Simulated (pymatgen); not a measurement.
# SrAl₁₂O₁₉ seen with X-rays and with neutrons

SrAl₁₂O₁₉ (space group P6₃mc, No. 186), with a = 5.619 Å and c = 22.180 Å (computed by DFT). Both patterns were computed from this one structure by kinematic theory, for Cu Kα₁ radiation (1.5406 Å) and neutrons of 1.5402 Å (nuclear scattering alone). The axis Q = 4π sin θ/λ doesn’t depend on the wavelength, so lines of the same planes stand at the same place.

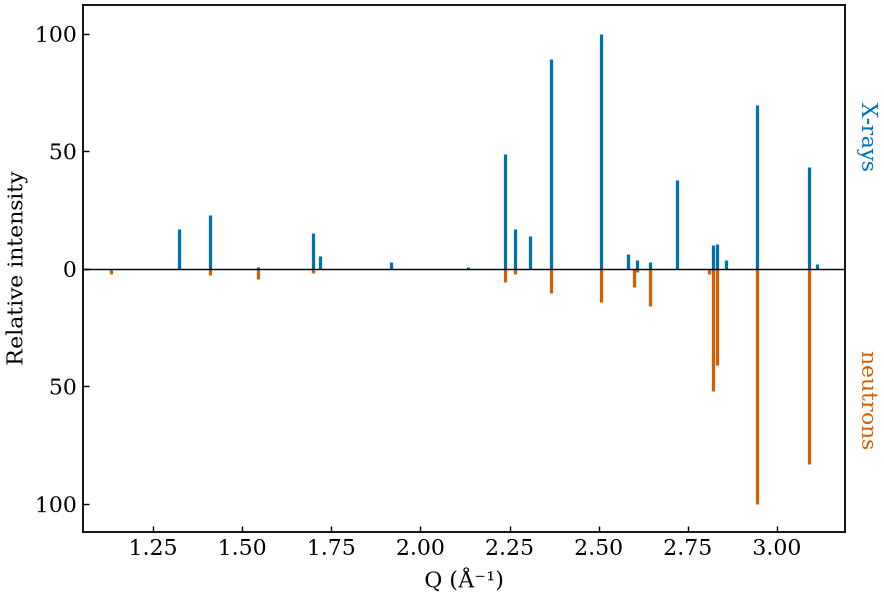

In the range that both cover, (114) (d = 2.506 Å) is the strongest line with X-rays and (205) (d = 2.133 Å) with neutrons. (204) goes from 10 % with X-rays to 52 % with neutrons. (114) goes from 100 % with X-rays to 14 % with neutrons. X-rays scatter from electrons, so Sr with 38 of them outweighs O with 8, and the atoms' scattering falls off towards high Q. Neutrons scatter from nuclei, without such a fall-off, and with scattering lengths that have nothing to do with the number of electrons: 7.0 fm for Sr, 3.4 fm for Al and 5.8 fm for O. The X-ray pattern was computed with B factors of 1.1 to 1.4 Å², the neutron pattern with the atoms at rest. Both patterns are scaled to their strongest line in the range shown, and some weak lines are left out. The run says nothing on whether this crystal structure is the stable one.

Run times and hardware (pymatgen, SrAl12O19), all on 1 thread of Arm Neoverse N1, shared host:

| run | wall time |
| --- | --- |
| X-ray powder pattern | 2.7 s |
| neutron powder pattern | 2.7 s |
